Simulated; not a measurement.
# CuI: projected density of states

Marshite (CuI), cubic, space group F4̄3m (No. 216), with a = 6.063 Å. Calculated with the LDA functional (a plane-wave cutoff of 420 eV and 8 × 8 × 8 k-points); the density of states was taken on 14 × 14 × 14 k-points. Zero is the top of the valence band. Much of the empty weight without a curve is what the projection leaves unassigned; the run counts them as Cu 4p, though other empty shells have a part in them.

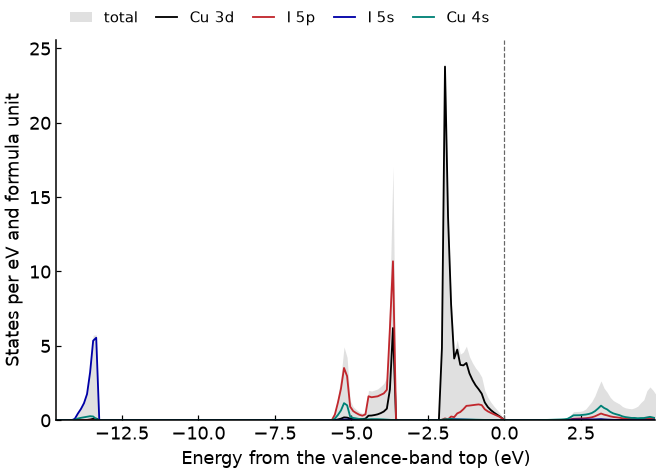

**Where in the plot is the highest peak of filled states, and what makes it?** Near −1.9 eV; almost purely Cu 3d (97 %).

**Which shell gives the states between −14.0 and −13.3 eV, and how many electrons per formula unit do they hold?** Almost purely I 5s (92 %); 2 electrons.

**Which shell makes up most of the top of the valence band?** Mostly Cu 3d (61 %) with I 5p (36 %), counted over the uppermost 1 eV.

LDA as a rule gives too small a gap. The run has no spin–orbit coupling, which matters for I.

Measured cost: 11 s on 4 threads of Arm Neoverse N1, shared host (SCF, bands and DOS, LDA, CuI, 2 atoms, k-mesh 8×8×8, cutoff 420 eV, dense mesh 14×14×14).
